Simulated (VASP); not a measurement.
## Lattice of Silicon across functionals and dispersion corrections

How close do the usual functionals, with and without dispersion, come to the cell of Silicon? The levels: PBE, LDA, r2SCAN and PBE + D3(BJ). LASPH is on for some levels and off for others; the table marks which. The start is a cell from a database of measured crystal structures.

Calculated with VASP 6.6.1; PBE; plane waves and PAW (Si), in the first sound run; inputs show where later runs differ.

The experiments to compare with:

“Periodic corner holes on the Si(111)-7×7 surface can trap silver atoms” (2022, pmc:9142567) quotes from earlier work for Si, diamond cubic (bulk crystal): lattice constant a (cubic lattice parameter, quoted experimental value) 5.431 Å [literature experimental value quoted without source or temperature in the computational …].

Report form: the programs' logs are mostly left out.

### Step 1. Set-up

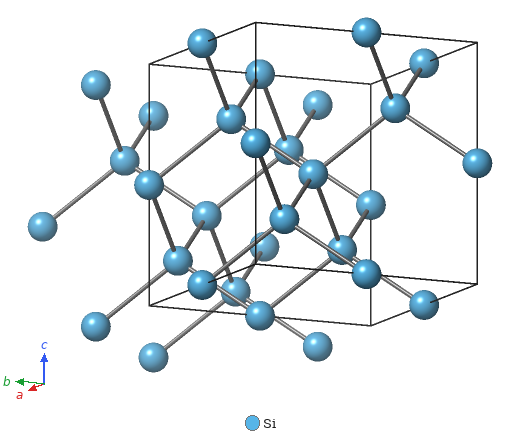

The cell as given, from a free direction (silicon blue). 2×1×1 cells are drawn. This picture shows the conventional cell, with its axes. Some periodic images of atoms are drawn too.

Coordinates:

```cif
data_structure
_symmetry_space_group_name_H-M 'P 1'
_symmetry_Int_Tables_number 1
_cell_length_a 3.8403
_cell_length_b 3.8403
_cell_length_c 3.8403
_cell_angle_alpha 60.000
_cell_angle_beta 60.000
_cell_angle_gamma 60.000
_cell_volume 40.05
loop_
_atom_site_label
_atom_site_type_symbol
_atom_site_fract_x
_atom_site_fract_y
_atom_site_fract_z
_atom_site_occupancy
Si1 Si 0.00000 0.00000 0.00000 1
Si2 Si 0.25000 0.25000 0.25000 1
```

### Step 2. Relaxation with PBE

Properties are meant for the cell that this level of theory prefers, so cell and atoms are relaxed first (ISIF = 3) until forces and stress are small; EDIFFG sets the threshold. PBE, the usual starting point, adds the gradient of the density.

INCAR

```
SYSTEM = Si
PREC = Accurate
ENCUT = 520
EDIFF = 1E-06
NELM = 100
ISMEAR = -1
SIGMA = 0.05
LREAL = .FALSE.
ALGO = Normal
GGA = PE
NBANDS = 10
LORBIT = 11
LWAVE = .FALSE.
LCHARG = .FALSE.
KPAR = 2
IBRION = 2
NSW = 60
ISIF = 3
EDIFFG = -0.01
```

POSCAR

```
Si
1.0
    0.0000000000      2.7154705000      2.7154705000
    2.7154705000      0.0000000000      2.7154705000
    2.7154705000      2.7154705000      0.0000000000
Si
2
Direct
    0.0000000000      0.0000000000      0.0000000000
    0.2500000000      0.2500000000      0.2500000000
```

KPOINTS

```
Automatic mesh
0
Gamma
7 7 7
0 0 0
```

Potentials, in the order of the species: Si (PBE family, release 64).

The run is started by

```
> mpirun -np 2 vasp_std
```

Elapsed: 15 s, on 2 MPI ranks of AMD EPYC 7R43, shared host; peak memory 0.24 GiB; 28 s of CPU time.

The gap is read on the k-mesh alone, so it is an upper bound where the band edges lie off the mesh. The run keeps the 48 symmetry operations of its start, so it cannot find a distortion of lower symmetry.

The steps of the relaxation:

| step | energy less that of the first step (eV) | largest force (eV/Å) | pressure (GPa) | volume (Å³) |
| --- | --- | --- | --- | --- |
| 1 | 0.0000 | 0.0000 | 1.96 | 40.05 |
| 2 | -0.0027 | 0.0000 | -1.23 | 41.48 |
| 3 | -0.0050 | 0.0000 | 0.01 | 40.89 |

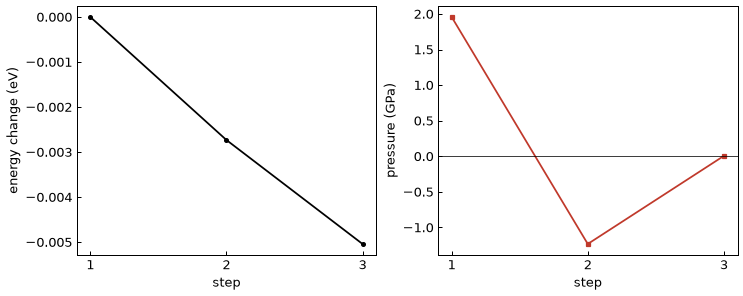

Energy and pressure along the relaxation.

| conventional cell, symmetrised | before | after | change |
| --- | --- | --- | --- |
| a (Å) | 5.431 | 5.469 | +0.7 % |
| b (Å) | 5.431 | 5.469 | +0.7 % |
| c (Å) | 5.431 | 5.469 | +0.7 % |
| volume (Å³/atom) | 20.02 | 20.45 | +2.1 % |

The relaxed structure:

```xyz
2
Lattice="0.0000 2.7344 2.7344 2.7344 0.0000 2.7344 2.7344 2.7344 0.0000" Properties=species:S:1:pos:R:3 pbc="T T T"
Si    0.0000    0.0000    0.0000
Si    1.3672    1.3672    1.3672
```

Numbers from this step:

```
electrons                       : 8
bands                           : 10
irreducible k-points            : 20
symmetry operations             : 48
free energy (TOTEN)             : -10.84 eV
Fermi energy                    : 5.907 eV
pressure                        : 0.005756 GPa
metallic                        : no
valence top at k                : 0, 0, 0
conduction bottom at k          : 0.4286, 0.4286, 0
least direct gap at k           : 0, 0, 0
SCF cycles over all ionic steps : 23
gap on the k-mesh               : 0.6106 eV
least direct gap on the k-mesh  : 2.555 eV
```

It ends with forces that vanish by symmetry and a pressure of 0.01 GPa. The volume lies +2.1 % from that of the database's start. The conventional cell has a = 5.469 Å.

### Step 3. Relaxation with LDA

This step: LDA; plane waves and PAW (Si) (VASP 6.6.1).

LDA, the lowest rung, knows the local density alone.

Edit INCAR of step 2 so:

```diff
@@ -9,3 +9,3 @@
 ALGO = Normal
-GGA = PE
+GGA = CA
 NBANDS = 10
```

POSCAR is that of step 2.

KPOINTS is that of step 2.

The run is started by

```
> mpirun -np 2 vasp_std
```

Wall time 9.8 s (2 MPI ranks); peak memory 0.21 GiB.

The PAW data sets were made with PBE, though LDA sets exist; this is a small mismatch.

Step by step:

| step | energy less that of the first step (eV) | largest force (eV/Å) | pressure (GPa) | volume (Å³) |
| --- | --- | --- | --- | --- |
| 1 | 0.0000 | 0.0000 | -0.92 | 40.05 |
| 2 | -0.0006 | 0.0000 | 0.67 | 39.39 |
| 3 | -0.0011 | 0.0000 | 0.00 | 39.66 |

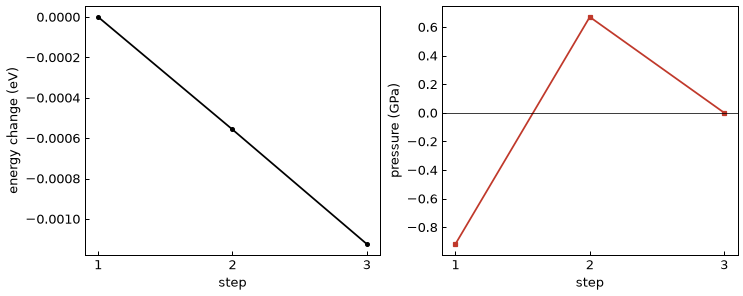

Energy and pressure along the relaxation.

| conventional cell, symmetrised | before | after | change |
| --- | --- | --- | --- |
| a (Å) | 5.431 | 5.413 | -0.3 % |
| b (Å) | 5.431 | 5.413 | -0.3 % |
| c (Å) | 5.431 | 5.413 | -0.3 % |
| volume (Å³/atom) | 20.02 | 19.83 | -1.0 % |

The relaxed structure:

```xyz
2
Lattice="0.0000 2.7067 2.7067 2.7067 0.0000 2.7067 2.7067 2.7067 0.0000" Properties=species:S:1:pos:R:3 pbc="T T T"
Si    0.0000    0.0000    0.0000
Si    1.3533    1.3533    1.3533
```

This step gave:

| Property | Result |
| --- | --- |
| free energy (TOTEN) | -11.83 eV |
| energy at zero smearing | -11.83 eV |
| Fermi energy | 5.988 eV |
| pressure | 0.001073 GPa |
| SCF cycles over all ionic steps | 21 |
| gap on the k-mesh | 0.4486 eV |
| least direct gap on the k-mesh | 2.527 eV |

It ends at 19.83 Å³/atom, -1.0 % from the start, with 0.00 GPa left. The conventional cell has a = 5.413 Å.

### Step 4. Relaxation with r2SCAN

This step: r2SCAN; plane waves and PAW (Si) (VASP 6.6.1).

r2SCAN adds the kinetic-energy density, costs more than a GGA and is run with LASPH.

Edit INCAR of step 3 so:

```diff
@@ -9,3 +9,4 @@
 ALGO = Normal
-GGA = CA
+METAGGA = R2SCAN
+LASPH = .TRUE.
 NBANDS = 10
```

POSCAR is that of step 3.

KPOINTS is that of step 3.

The run is started by

```
> mpirun -np 2 vasp_std
```

Elapsed: 46 s, on 2 MPI ranks; peak memory 0.25 GiB.

The PAW data sets were made with PBE, which is usual practice but a small mismatch for other functionals.

Step by step:

| step | energy less that of the first step (eV) | largest force (eV/Å) | pressure (GPa) | volume (Å³) |
| --- | --- | --- | --- | --- |
| 1 | 0.0000 | 0.0000 | 0.51 | 40.05 |
| 2 | -0.0001 | 0.0000 | -0.38 | 40.41 |
| 3 | -0.0003 | 0.0000 | 0.00 | 40.25 |

| conventional cell, symmetrised | before | after | change |
| --- | --- | --- | --- |
| a (Å) | 5.431 | 5.440 | +0.2 % |
| b (Å) | 5.431 | 5.440 | +0.2 % |
| c (Å) | 5.431 | 5.440 | +0.2 % |
| volume (Å³/atom) | 20.02 | 20.13 | +0.5 % |

The relaxed structure:

```xyz
2
Lattice="0.0000 2.7201 2.7201 2.7201 0.0000 2.7201 2.7201 2.7201 0.0000" Properties=species:S:1:pos:R:3 pbc="T T T"
Si    0.0000    0.0000    0.0000
Si    1.3600    1.3600    1.3600
```

It ends at 20.13 Å³/atom, +0.5 % from the start, with 0.00 GPa left. The conventional cell has a = 5.440 Å.

### Step 5. Relaxation with PBE + D3(BJ)

This step: PBE with D3(BJ); plane waves and PAW (Si) (VASP 6.6.1).

A dispersion term adds the long-range attraction that semilocal functionals lack. D3 with Becke-Johnson damping keeps a finite attraction at short range.

Edit INCAR of step 4 so:

```diff
@@ -9,4 +9,4 @@
 ALGO = Normal
-METAGGA = R2SCAN
-LASPH = .TRUE.
+GGA = PE
+IVDW = 12
 NBANDS = 10
```

POSCAR is that of step 4.

KPOINTS is that of step 4.

The run is started by

```
> mpirun -np 2 vasp_std
```

Elapsed: 9.4 s, on 2 MPI ranks; peak memory 0.27 GiB; 18 s of CPU time.

The steps of the relaxation:

| step | energy less that of the first step (eV) | largest force (eV/Å) | pressure (GPa) | volume (Å³) |
| --- | --- | --- | --- | --- |
| 1 | 0.0000 | 0.0000 | -0.53 | 40.05 |
| 2 | -0.0002 | 0.0000 | 0.34 | 39.67 |
| 3 | -0.0004 | 0.0000 | 0.01 | 39.81 |

| conventional cell, symmetrised | before | after | change |
| --- | --- | --- | --- |
| a (Å) | 5.431 | 5.420 | -0.2 % |
| b (Å) | 5.431 | 5.420 | -0.2 % |
| c (Å) | 5.431 | 5.420 | -0.2 % |
| volume (Å³/atom) | 20.02 | 19.90 | -0.6 % |

Final coordinates:

```xyz
2
Lattice="0.0000 2.7101 2.7101 2.7101 0.0000 2.7101 2.7101 2.7101 0.0000" Properties=species:S:1:pos:R:3 pbc="T T T"
Si    0.0000    0.0000    0.0000
Si    1.3551    1.3551    1.3551
```

It ends at 19.90 Å³/atom, -0.6 % from the start, with 0.01 GPa left. The conventional cell has a = 5.420 Å. Against plain PBE, the dispersion term moves a by -0.9 %.

### Step 6. The cells as a table

This step: relaxed cells at several levels; plane waves and PAW (VASP 6.6.1).

No new run; the numbers come from the runs before.

Lengths are those of the conventional cell; cost is the wall time of each run, as given at its step, times its ranks, without the set-up around it; LASPH differs between rows, which moves results and costs too. Results by level, by row:

| level | volume (Å³/atom) | change from the start (%) | a (Å) | cost (core minutes) | LASPH |
| --- | --- | --- | --- | --- | --- |
| PBE | 20.45 | 2.1 | 5.469 | 0.493 | off |
| LDA | 19.83 | -1 | 5.413 | 0.327 | off |
| r2SCAN | 20.13 | 0.5 | 5.44 | 1.53 | on |
| PBE + D3(BJ) | 19.9 | -0.6 | 5.42 | 0.313 | off |

### Step 7. Outcome

* volume, PBE: 20.45 Å³/atom
* volume, LDA: 19.83 Å³/atom
* volume, r2SCAN: 20.13 Å³/atom
* volume, PBE + D3(BJ): 19.90 Å³/atom

For Silicon the levels give volumes between 19.83 Å³/atom (LDA) and 20.45 Å³/atom (PBE), a spread of 3.1 %, while the cost of the finished runs spans a factor of 4.9. Within 1 % of experiment on every length: PBE, LDA, r2SCAN and PBE + D3(BJ). The nearest, r2SCAN, took 4.9 times the core time of PBE + D3(BJ) and lowers the largest miss from 0.20 to 0.17 %. Thermal and zero-point expansion, often some tenths of a per cent in length, bear on this order: with the measured lengths lowered by an assumed 0.4 % the nearest becomes LDA. The costs hold the number of ionic steps as well as the price of the functional. Adding D3(BJ) to PBE changes the volume by -2.6 % (a by -0.9 %). Within 0.02 Å all end in space group Fd-3m; the runs can't lower the symmetry of the start. LASPH is on for some levels and off for others, so differences between them are not the functional's alone. Each is a single relaxation on the plane waves of the start cell, so larger changes of volume carry a basis-set error that was not tested here.

Calculation against experiment:

| quantity | measured | PBE | LDA | r2SCAN | PBE + D3(BJ) |
| --- | --- | --- | --- | --- | --- |
| lattice constant a (Å) | 5.431 | 5.469 (+0.7 %) | 5.413 (-0.3 %) | 5.440 (+0.2 %) | 5.420 (-0.2 %) |

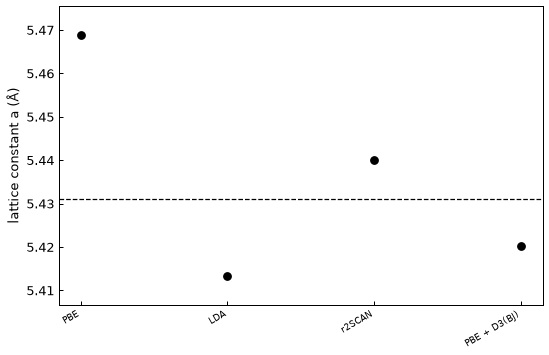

The lattice constant a by level; the dashed line is the measured value.

Measured values from pmc:9142567 (2022).

How well it matches: For the lattice constant a, of the levels listed nearest comes r2SCAN (+0.2 %, good agreement) and farthest PBE (+0.7 %, good agreement). The grades are ours: good and fair within 0.7 and 1.5 % for the lattice constant a. Zero-point motion and thermal expansion are not in the computed lattice constants.

[Lines on the potential files, build, host, timing and source positions are cut from VASP's logs without a mark.]

[Logs are printed without paths, hosts, clocks, repeated set-up lines and the standing remarks that a program may print on its own settings, such as how far it seeks lower states.]

[Hosts, paths, dates, database ids (printed as entryN), source tags and the programs' standing remarks are cut or masked in the printed files.]

[A measured line is paired with the nearest computed mode of its activity, which favours agreement.]

[In band tables of VASP the shares of atoms and orbitals are scaled to a sum of 1 inside the atoms' spheres.]
